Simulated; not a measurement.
# Run report: Mg3O3F, single-point calculation (part 1 of 3)

Mg3O3F (slab, 7 atoms in the cell), computed with DFT PBE, scalar-relativistic, plane waves, PAW, PAW set soft_1, spin-polarised.

The structure derives from an entry of the Crystallography Open Database. Figures and captions count atoms from 1; the log counts them from 0 in places.

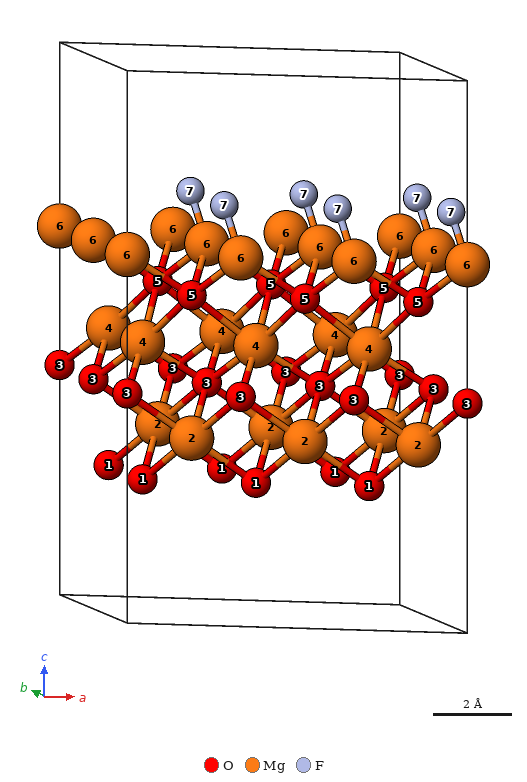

Figure 1. The structure (ball-and-stick view of the 3 × 2 repeat of the cell, with the vacuum cut short, seen slightly off an axis; atoms are numbered from 1 in the order of the input). Near neighbours in the crystal (not all of them lie inside the picture): O has 3 Mg at 2.13 Å; Mg has 6 O at 2.07 to 2.22 Å; O has 6 Mg at 2.07 to 2.22 Å; Mg has 1 F at 1.44 Å and 3 O at 2.07 Å; F has 1 Mg at 1.44 Å.

Input file:
```yaml
crystal:
  lattice:
    - [3.0085896295, 0.0, 0.0]
    - [-1.5042948148, 2.6055150487, 0.0]
    - [0.0, 0.0, 23.0790062001]
  atoms:
    - { symbol: O, position: [0.3333333333, 0.6666666667, 0.1733176882] }
    - { symbol: Mg, position: [0.6666666667, 0.3333333333, 0.2265371189] }
    - { symbol: O, position: [0.0, 0.0, 0.2797565497] }
    - { symbol: Mg, position: [0.3333333333, 0.6666666667, 0.3281913936] }
    - { symbol: O, position: [0.6666666667, 0.3333333333, 0.3878542222] }
    - { symbol: Mg, position: [0.0, 0.0, 0.4367175134] }
    - { symbol: F, position: [0.8888888889, -0.8888888889, 0.4939123505], spin: 1.0 }
basis:
  ecutwfc: 420
kpoints:
  mp_grid: { grid: [9, 9, 1] }
hamiltonian:
  xc: pbe
  pseudopotentials: { kind: paw, paw: { folder: soft_1 } }
scf:
  occupations: { method: gaussian, width: 0.05 }
output:
  forces: true
  eigenvalues: true
  populations: true
magnetization:
  spin_polarized: true
efield:
  axis: 3
  dipole_correction: true
  ramp_width: 0.04
```

Launched with:
```bash
dft run input.yaml --threads 2 --pin off --max-ram 6144MiB --backend cpu --events-out ev --progress --plain --runs-dir out
```

What the program printed:
```
Engine: dft, aarch64-unknown-linux-gnu
Pseudopotentials: kind: paw
Pseudopotential: O, paw, valence charge 6, recommended cutoff 420 eV (normal), [file]
Pseudopotential: Mg, paw, valence charge 10, recommended cutoff 420 eV (normal), [file]
Pseudopotential: F, paw, valence charge 7, recommended cutoff 420 eV (normal), [file]
Functional definition: PBE
  parameter kappa = 0.804
  parameter beta = 0.06672455060314922
  exchange = pbe_x(kappa = kappa, mu = beta*pi^2/3)
  correlation = pbe_c(beta = beta)
Crystal: 7 atoms, lattice volume = 180.915 Å³
Basis set: ecut = 420 eV, 3413 PW (Γ), exchange–correlation on 48×48×320 points (8 copies of the dense FFT grid, shifted against one another)
Bands: 35, of which v1, the nominal top of the filled ones, is band 28 counted from 1 (27 counted from 0)
Symmetry: 2 space group operations
k-points: 25 of 81 (time reversal used)
Non-local potential: O, projectors of the file, l = 0: 2, l = 1: 2, l = 2: 1
Non-local potential: Mg, projectors of the file, l = 0: 3, l = 1: 2, l = 2: 1
Non-local potential: F, projectors of the file, l = 0: 2, l = 1: 2, l = 2: 1
PAW form: soft (Blöchl's): semilocal exchange-correlation on the pseudo side does not see the compensation charge
PAW one-centre angular grid: O, 110 points (default); XC on 64 Gauss nodes
PAW one-centre angular grid: Mg, 110 points (default); XC on 64 Gauss nodes
PAW one-centre angular grid: F, 110 points (default); XC on 64 Gauss nodes
Initial density: superposition of atomic densities (neutral atoms: chi_scale 0, normalization atom)
Starting moments: Σ|m| = 1 μB on 1 of 7 sites
Initial wavefunctions: pseudopotential atomic-orbital guess
Functional: x = pbe(κ = 0.804, μ = 0.2195149727645171), c = pbe(β = 0.06672455060314922)
```

The PBE single point behind this (7 atoms in its input) took 92 s of wall time on 2 threads of Arm Neoverse N1, with a peak memory of 0.54 GiB. The host was shared, and the program was a development build.
